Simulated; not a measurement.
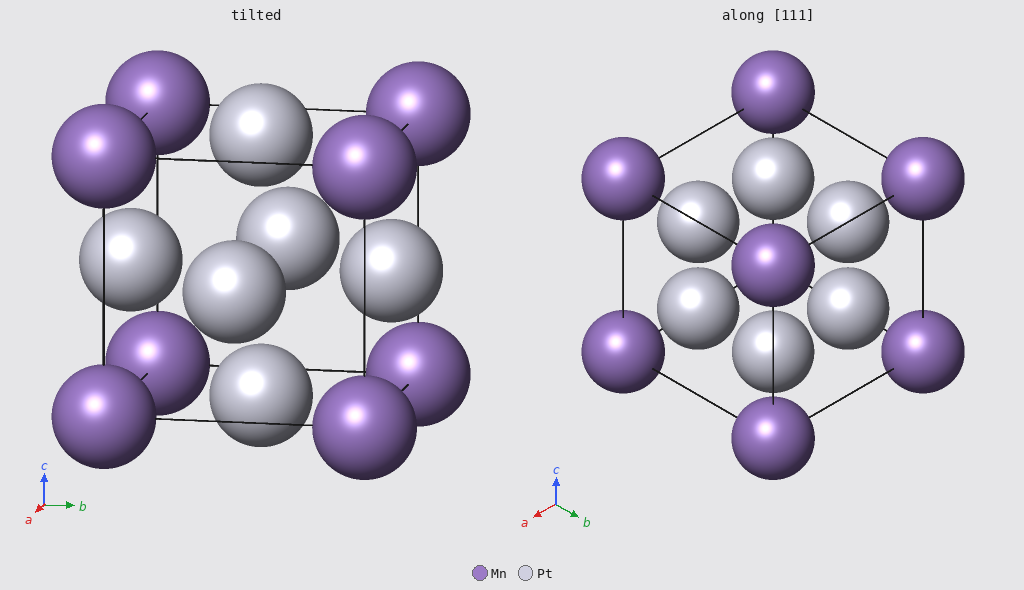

Spheres-only representation of a periodic structure, projected slightly off an axis and along [111]. Thin lines show the conventional unit cell, with boundary atoms drawn in all their periodic places.

Describe the crystal.

- The material is MnPt₃.
- Its lattice is primitive cubic, its space group Pm-3m (No. 221).
- It belongs to the family called Cu₃Au (L1₂) type.
- In the cell are 1 Mn, 3 Pt, which makes 1 formula unit.
- Mn is coordinated by twelve Pt in a cuboctahedral arrangement. Pt bonds to eight Pt and four Mn in a cuboctahedral arrangement.

Starting structure: a structure as deposited in the Crystallography Open Database. Earlier steps of the study, as a rule a relaxation of our own, may have changed the cell and positions, so they can lie some per cent off the listed ones. It was set up as input for a calculation with the program.

Timing: the r2SCAN single point with spin-orbit coupling behind this (4 atoms in its input) was stopped at its time limit after 32 min of wall time on one thread of Intel Xeon at 2.5 GHz (Skylake/Cascade Lake), with a peak memory of 2 GiB. The host was shared, and the program was a development build.
